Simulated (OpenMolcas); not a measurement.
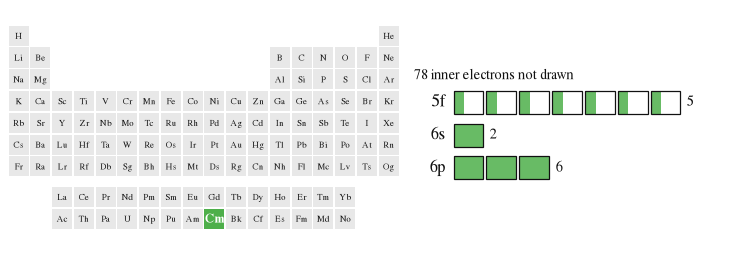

Fig. 1: Left, the place of curium in the periodic table; right, the outer shells of the leading configuration of the lowest level: a box for each of the 2l + 1 orbitals, shaded by the share of the shell that is filled, with the electron count at the right.

# Run report: Cm⁵⁺, multiconfigurational calculation

- system: Cm⁵⁺.
- method: state-averaged SS-CASPT2, IPEA shift 0.6, imaginary shift 0.5 hartree, closed shells 5d 6s 6p correlated, active space 5 electrons in the shell 5f, basis ANO-RCC-VDZ, DKH2 scalar Hamiltonian, spin-orbit coupling by RASSI with atomic mean-field integrals (OpenMolcas)

Input file:
```
&GATEWAY
Coord
1

Cm 0.0 0.0 0.0
Basis=ANO-RCC-VDZ
Group=XYZ
NoMove
AngMom=0.0 0.0 0.0
AMFI
&SEWARD
&RASSCF
FileOrb=start.orb
Symmetry=2
Spin=6
nActEl=5 0 0
Inactive=21 22
Ras2=0 7
CIRoot=21 21 1
SDav=21
CIMx=300
Iter=120 100
PrWF=0.3
OrbListing=Nothing
MaxOrb=0
Atom
>>> COPY $Project.JobIph JOB001
&RASSCF
FileOrb=start.orb
Symmetry=2
Spin=4
nActEl=5 0 0
Inactive=21 22
Ras2=0 7
CIRoot=115 115 1
SDav=224
CIMx=300
Iter=120 100
PrWF=0.3
OrbListing=Nothing
MaxOrb=0
Atom
>>> COPY $Project.JobIph JOB002
&RASSCF
FileOrb=start.orb
Symmetry=2
Spin=2
nActEl=5 0 0
Inactive=21 22
Ras2=0 7
CIRoot=82 82 1
SDav=490
CIMx=300
Iter=120 100
PrWF=0.3
OrbListing=Nothing
MaxOrb=0
Atom
>>> COPY $Project.JobIph JOB003
&RASSI
NrOfJobIphs=3 21 115 56
1 2 3 4 5 6 7 8 9 10 11 12 13 14 15 16 17 18 19 20 21
1 2 3 4 5 6 7 8 9 10 11 12 13 14 15 16 17 18 19 20 21 22 23 24 25 26 27
28 29 30 31 32 33 34 35 36 37 38 39 40 41 42 43 44 45 46 47 48 49 50 51
52 53 54 55 56 57 58 59 60 61 62 63 64 65 66 67 68 69 70 71 72 73 74 75
76 77 78 79 80 81 82 83 84 85 86 87 88 89 90 91 92 93 94 95 96 97 98 99
100 101 102 103 104 105 106 107 108 109 110 111 112 113 114 115
1 2 3 4 5 6 7 8 9 10 11 12 13 14 15 16 17 18 19 20 21 22 23 24 25 26 27
28 29 30 31 32 33 34 35 36 37 38 39 40 41 42 43 44 45 46 47 48 49 50 51
52 53 54 55 56
IphNames
JOB001
JOB002
JOB003
EJob
SpinOrbit
DIPRint=1.0
SOCoupling=1000.0
Subsets=2
Property=9
'ANGMOM' 1 'ANGMOM' 2 'ANGMOM' 3 'MLTPL  1' 1 'MLTPL  1' 2 'MLTPL  1' 3
'AMFI' 1 'AMFI' 2 'AMFI' 3
SOProperty=3
'ANGMOM' 1 'ANGMOM' 2 'ANGMOM' 3
>>> COPY JOB001 $Project.JobIph
&CASPT2
Multistate=21 1 2 3 4 5 6 7 8 9 10 11 12 13 14 15 16 17 18 19 20 21
Frozen=15 19
IPEA=0.6
Imaginary=0.5
MaxIter=60
WThr=0.0 0.3 0.05
PrWF=0.5
NoMix
>>> COPY JOB002 $Project.JobIph
&CASPT2
Multistate=115 1 2 3 4 5 6 7 8 9 10 11 12 13 14 15 16 17 18 19 20 21 22
23 24 25 26 27 28 29 30 31 32 33 34 35 36 37 38 39 40 41 42 43 44 45 46
47 48 49 50 51 52 53 54 55 56 57 58 59 60 61 62 63 64 65 66 67 68 69 70
71 72 73 74 75 76 77 78 79 80 81 82 83 84 85 86 87 88 89 90 91 92 93 94
95 96 97 98 99 100 101 102 103 104 105 106 107 108 109 110 111 112 113
114 115
NoMult
Frozen=15 19
IPEA=0.6
Imaginary=0.5
MaxIter=60
WThr=0.0 0.3 0.05
PrWF=0.5
NoMix
>>> COPY JOB003 $Project.JobIph
&CASPT2
Multistate=56 1 2 3 4 5 6 7 8 9 10 11 12 13 14 15 16 17 18 19 20 21 22
23 24 25 26 27 28 29 30 31 32 33 34 35 36 37 38 39 40 41 42 43 44 45 46
47 48 49 50 51 52 53 54 55 56
Frozen=15 19
IPEA=0.6
Imaginary=0.5
MaxIter=60
WThr=0.0 0.3 0.05
PrWF=0.5
NoMix
```

The file start.orb holds starting orbitals from an earlier step. A driver script formed the levels outside the program, from RASSI's spin-orbit matrix and the CASPT2 energies (for multi-state variants, the effective Hamiltonian), averaged over the components of each term or state. The log and the time are those of the CASPT2 step.

Hardware: 1 thread of Arm Neoverse V1, 24 GiB of memory available, shared host.

Command:
```bash
OMP_NUM_THREADS=1 MOLCAS_MEM=2252 MOLCAS_PROJECT=a pymolcas a.inp > a.log  # once for each step of the input, in one work folder
```

The program's output (extracts):
```
--- CASPT2 ---
Orbital specifications:
      -----------------------

      Symmetry species                           1   2
                                                ag  au
      Frozen orbitals                           15  19
      Inactive orbitals                          6   3
      Active orbitals                            0   7
      Secondary orbitals                        12  13
      Deleted orbitals                           0   0
      Number of basis functions                 33  42
Type of calculation                        MS-CASPT2
      Fock operator                              state-specific
      IPEA shift                                 0.60
      Real shift                                 0.00
      Imaginary shift                            0.50
      The input orbitals will be transformed to quasi-canonical
Reference energy:      -31186.5524405898
      E2 (Non-variational):      -0.3869995025
      Shift correction:          -0.0036580958
      E2 (Variational):          -0.3906575983
      Total energy:          -31186.9430981881
      Residual norm:              0.0000006690
      Reference weight:           0.93871
      Contributions to the CASPT2 correlation energy
      Active & Virtual Only:         -0.0100427843
      One Inactive Excited:          -0.0623258249
      Two Inactive Excited:          -0.3146308932
Reference energy:      -31186.5524405898
      E2 (Non-variational):      -0.3869381331
      Shift correction:          -0.0036364253
      E2 (Variational):          -0.3905745584
      Total energy:          -31186.9430151482
      Residual norm:              0.0000005891
      Reference weight:           0.93877
      Contributions to the CASPT2 correlation energy
      Active & Virtual Only:         -0.0100192555
      One Inactive Excited:          -0.0622944530
      Two Inactive Excited:          -0.3146244246
::    CASPT2 Root  1     Total energy: -31186.94309819
::    CASPT2 Root  2     Total energy: -31186.94301515
::    CASPT2 Root  3     Total energy: -31186.94314066
::    CASPT2 Root  4     Total energy: -31186.94291120
::    CASPT2 Root  5     Total energy: -31186.94282492
::    CASPT2 Root  6     Total energy: -31186.94269805
::    CASPT2 Root  7     Total energy: -31186.94268569
::    CASPT2 Root  8     Total energy: -31186.94276387
::    CASPT2 Root  9     Total energy: -31186.94278820
::    CASPT2 Root 10     Total energy: -31186.94286346
::    CASPT2 Root 11     Total energy: -31186.94289737
::    CASPT2 Root 12     Total energy: -31186.92398848
::    CASPT2 Root 13     Total energy: -31186.92381755
::    CASPT2 Root 14     Total energy: -31186.92385493
::    CASPT2 Root 15     Total energy: -31186.92398861
::    CASPT2 Root 16     Total energy: -31186.92380525
::    CASPT2 Root 17     Total energy: -31186.92378098
::    CASPT2 Root 18     Total energy: -31186.92355945
::    CASPT2 Root 19     Total energy: -31186.84511952
::    CASPT2 Root 20     Total energy: -31186.84511941
::    CASPT2 Root 21     Total energy: -31186.84511973
::    MS-CASPT2 Root  1     Total energy: -31186.94319080
::    MS-CASPT2 Root  2     Total energy: -31186.94317369
::    MS-CASPT2 Root  3     Total energy: -31186.94313844
::    MS-CASPT2 Root  4     Total energy: -31186.94301893
::    MS-CASPT2 Root  5     Total energy: -31186.94292569
::    MS-CASPT2 Root  6     Total energy: -31186.94287959
::    MS-CASPT2 Root  7     Total energy: -31186.94279566
::    MS-CASPT2 Root  8     Total energy: -31186.94274057
::    MS-CASPT2 Root  9     Total energy: -31186.94269223
--- CASPT2 ---
Orbital specifications:
      -----------------------

      Symmetry species                           1   2
                                                ag  au
      Frozen orbitals                           15  19
      Inactive orbitals                          6   3
      Active orbitals                            0   7
      Secondary orbitals                        12  13
      Deleted orbitals                           0   0
      Number of basis functions                 33  42
Type of calculation                        SS-CASPT2
      Fock operator                              state-specific
      IPEA shift                                 0.60
      Real shift                                 0.00
      Imaginary shift                            0.50
      The input orbitals will be transformed to quasi-canonical
Reference energy:      -31186.4626233667
      E2 (Non-variational):      -0.3905313709
      Shift correction:          -0.0035834643
      E2 (Variational):          -0.3941148352
      Total energy:          -31186.8567382019
      Residual norm:              0.0000003512
      Reference weight:           0.93859
      Contributions to the CASPT2 correlation energy
      Active & Virtual Only:         -0.0122811722
      One Inactive Excited:          -0.0605888453
      Two Inactive Excited:          -0.3176613534
Reference energy:      -31186.4626233667
      E2 (Non-variational):      -0.3903058242
      Shift correction:          -0.0035561213
      E2 (Variational):          -0.3938619455
      Total energy:          -31186.8564853122
      Residual norm:              0.0000003285
      Reference weight:           0.93872
      Contributions to the CASPT2 correlation energy
      Active & Virtual Only:         -0.0122476766
      One Inactive Excited:          -0.0604751540
      Two Inactive Excited:          -0.3175829937
::    CASPT2 Root  1     Total energy: -31186.85673820
::    CASPT2 Root  2     Total energy: -31186.85648531
::    CASPT2 Root  3     Total energy: -31186.85606226
::    CASPT2 Root  4     Total energy: -31186.85624816
::    CASPT2 Root  5     Total energy: -31186.85658291
::    CASPT2 Root  6     Total energy: -31186.85618871
::    CASPT2 Root  7     Total energy: -31186.85616031
::    CASPT2 Root  8     Total energy: -31186.85606842
::    CASPT2 Root  9     Total energy: -31186.85655244
::    CASPT2 Root 10     Total energy: -31186.85622116
::    CASPT2 Root 11     Total energy: -31186.85601809
::    CASPT2 Root 12     Total energy: -31186.85615753
::    CASPT2 Root 13     Total energy: -31186.85616041
::    CASPT2 Root 14     Total energy: -31186.84177973
::    CASPT2 Root 15     Total energy: -31186.84180144
::    CASPT2 Root 16     Total energy: -31186.84187176
::    CASPT2 Root 17     Total energy: -31186.84227930
::    CASPT2 Root 18     Total energy: -31186.84148560
::    CASPT2 Root 19     Total energy: -31186.84143610
::    CASPT2 Root 20     Total energy: -31186.84188103
::    CASPT2 Root 21     Total energy: -31186.84160311
::    CASPT2 Root 22     Total energy: -31186.84187791
::    CASPT2 Root 23     Total energy: -31186.84157233
::    CASPT2 Root 24     Total energy: -31186.84166464
::    CASPT2 Root 25     Total energy: -31186.84183281
::    CASPT2 Root 26     Total energy: -31186.84191561
::    CASPT2 Root 27     Total energy: -31186.84153690
::    CASPT2 Root 28     Total energy: -31186.84189420
::    CASPT2 Root 29     Total energy: -31186.84188414
::    CASPT2 Root 30     Total energy: -31186.84203218
--- CASPT2 ---
Orbital specifications:
      -----------------------

      Symmetry species                           1   2
                                                ag  au
      Frozen orbitals                           15  19
      Inactive orbitals                          6   3
      Active orbitals                            0   7
      Secondary orbitals                        12  13
      Deleted orbitals                           0   0
      Number of basis functions                 33  42
Type of calculation                        MS-CASPT2
      Fock operator                              state-specific
      IPEA shift                                 0.60
      Real shift                                 0.00
      Imaginary shift                            0.50
      The input orbitals will be transformed to quasi-canonical
Reference energy:      -31186.4174756940
      E2 (Non-variational):      -0.3853833065
      Shift correction:          -0.0034723696
      E2 (Variational):          -0.3888556761
      Total energy:          -31186.8063313701
      Residual norm:              0.0000001925
      Reference weight:           0.93969
      Contributions to the CASPT2 correlation energy
      Active & Virtual Only:         -0.0113692212
      One Inactive Excited:          -0.0596137814
      Two Inactive Excited:          -0.3144003039
Reference energy:      -31186.4174756940
      E2 (Non-variational):      -0.3856024890
      Shift correction:          -0.0034995743
      E2 (Variational):          -0.3891020633
      Total energy:          -31186.8065777573
      Residual norm:              0.0000002177
      Reference weight:           0.93955
      Contributions to the CASPT2 correlation energy
      Active & Virtual Only:         -0.0114475125
      One Inactive Excited:          -0.0597169041
      Two Inactive Excited:          -0.3144380724
::    CASPT2 Root  1     Total energy: -31186.80633137
::    CASPT2 Root  2     Total energy: -31186.80657776
::    CASPT2 Root  3     Total energy: -31186.80650058
::    CASPT2 Root  4     Total energy: -31186.80629446
::    CASPT2 Root  5     Total energy: -31186.80634289
::    CASPT2 Root  6     Total energy: -31186.80630995
::    CASPT2 Root  7     Total energy: -31186.80651077
::    CASPT2 Root  8     Total energy: -31186.80643908
::    CASPT2 Root  9     Total energy: -31186.80633119
::    CASPT2 Root 10     Total energy: -31186.80632695
::    CASPT2 Root 11     Total energy: -31186.80687422
::    CASPT2 Root 12     Total energy: -31186.80671241
::    CASPT2 Root 13     Total energy: -31186.80644045
::    CASPT2 Root 14     Total energy: -31186.80633191
::    CASPT2 Root 15     Total energy: -31186.80638453
::    CASPT2 Root 16     Total energy: -31186.80629962
::    CASPT2 Root 17     Total energy: -31186.80661602
::    CASPT2 Root 18     Total energy: -31186.80620176
::    CASPT2 Root 19     Total energy: -31186.80632764
::    CASPT2 Root 20     Total energy: -31186.80642089
::    CASPT2 Root 21     Total energy: -31186.80669674
::    CASPT2 Root 22     Total energy: -31186.80637182
::    CASPT2 Root 23     Total energy: -31186.80619015
::    CASPT2 Root 24     Total energy: -31186.80623372
::    CASPT2 Root 25     Total energy: -31186.80620473
::    CASPT2 Root 26     Total energy: -31186.80621539
::    CASPT2 Root 27     Total energy: -31186.80628585
::    CASPT2 Root 28     Total energy: -31186.80640874
::    CASPT2 Root 29     Total energy: -31186.80650717
::    CASPT2 Root 30     Total energy: -31186.80621405
```

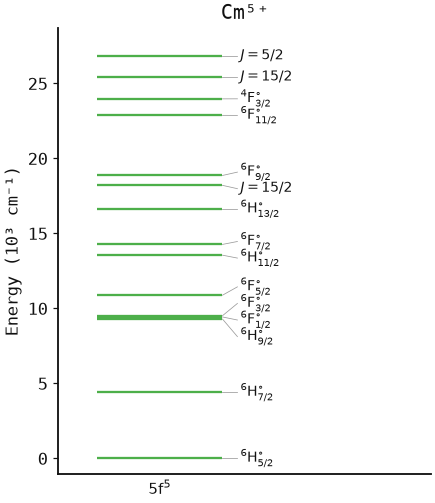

Fig. 2: Level diagram of Cm⁵⁺ (curium, Z = 96). The lowest level is 5f⁵ ⁶H°₅/₂. The first excited level, 5f⁵ ⁶H°₇/₂, lies at 4,390 cm⁻¹. All levels drawn have odd parity, so no electric dipole line joins them. The leading LS term holds 73 % of a level on average, 76 % of the ground level. The ground level has g = 0.361. Spin-orbit coupling puts the ground level 17,700 cm⁻¹ below the lowest spin-free term.

| Configuration | Level | E (cm⁻¹) |
| --- | --- | --- |
| 5f⁵ | ⁶H°₅/₂ | 0 |
| 5f⁵ | ⁶H°₇/₂ | 4,394 |
| 5f⁵ | ⁶H°₉/₂ | 9,286 |
| 5f⁵ | ⁶F°₁/₂ | 9,426 |
| 5f⁵ | ⁶F°₃/₂ | 9,510 |
| 5f⁵ | ⁶F°₅/₂ | 10,880 |
| 5f⁵ | ⁶H°₁₁/₂ | 13,550 |
| 5f⁵ | ⁶F°₇/₂ | 14,260 |
| 5f⁵ | ⁶H°₁₃/₂ | 16,620 |
| 5f⁵ | J = 15/2 (odd, mixed) | 18,200 |
| 5f⁵ | ⁶F°₉/₂ | 18,860 |
| 5f⁵ | ⁶F°₁₁/₂ | 22,870 |
| 5f⁵ | ⁴F°₃/₂ | 23,970 |
| 5f⁵ | J = 15/2 (odd, mixed) | 25,400 |
| 5f⁵ | J = 5/2 (odd, mixed) | 26,810 |

Key numbers:

| quantity | value |
| --- | --- |
| outcome | converged; degenerate states are split by up to 479 cm⁻¹ |
| lowest level | 5f⁵ ⁶H°₅/₂ |
| first excited level | 5f⁵ ⁶H°₇/₂, 4,394 cm⁻¹ |
| energy of the lowest spin-free term | −31186.94288 hartree |
| energy of the lowest spin-orbit level | −31187.02336 hartree |
| CASPT2 correlation energy | −0.3904 hartree |
| largest spread among components of a term | 478.9 cm⁻¹ |
| lowest reference weight | 0.933 |
| wall time | 2.1 min |

Notes:

The components of ²N°, which symmetry makes degenerate, are split by 479 cm⁻¹ in CASPT2, and those of 11 more by over 50 cm⁻¹. This is an artefact; the levels of such states rest on averages and are uncertain by about as much. The run is of multi-state type; this report uses its single-state energies. Limits: small basis contracted for the neutral atom, rough for a high charge; only configurations of the active space are included; spin-free states above about 34,000 cm⁻¹ are left out of the spin-orbit step.
